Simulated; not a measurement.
# CsPbCl₃: Seebeck coefficient against doping

CsPbCl₃, cubic, space group Pm3̄m (No. 221), a = 5.605 Å. Bands from the unnamed code (PBEsol and spin–orbit coupling, 6 × 6 × 6 k-points) were interpolated to a fine mesh. Transport follows from them with one relaxation time τ for all states and with bands that stay as they are when carriers are added. The conduction bands were shifted up by 0.72 eV, to the HSE06 gap of 1.31 eV. The cell is the measured one.

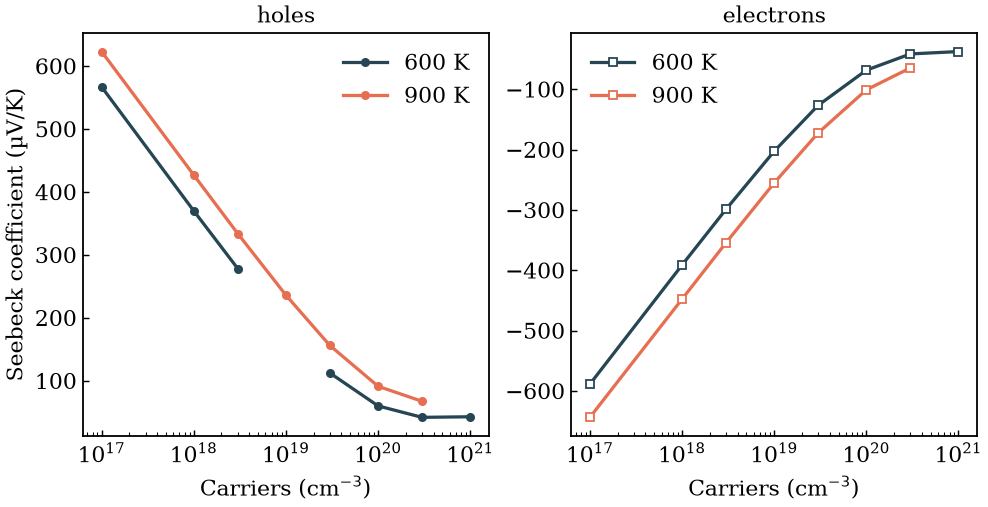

At 600 K and 10²⁰ carriers per cm³, S is 60 µV/K for holes and −68 µV/K for electrons. At every doping shown |S| is larger at 900 K than at 600 K. Points that the mesh of k-points doesn't resolve are missing.

Values given without a source come from calculations.

Measured cost of this study's runs, whether or not they are used above (unnamed code, PBEsol, spin-orbit, CsPbCl3, 5 atoms, cutoff 420 eV), all on 1 × NVIDIA GB200 with 16 threads of Arm Neoverse V2, shared host:

| run | k-mesh | dense mesh | wall time |
| --- | --- | --- | --- |
| SCF | 4×4×4 | – | 2.5 s |
| SCF | 6×6×6 | – | 1.7 s |
| SCF, dense-mesh levels and bands, from a saved state | 6×6×6 | 6×6×6 | 2.7 s |
| SCF and states at listed k-points, from a saved state | 6×6×6 | – | 2.6 s |
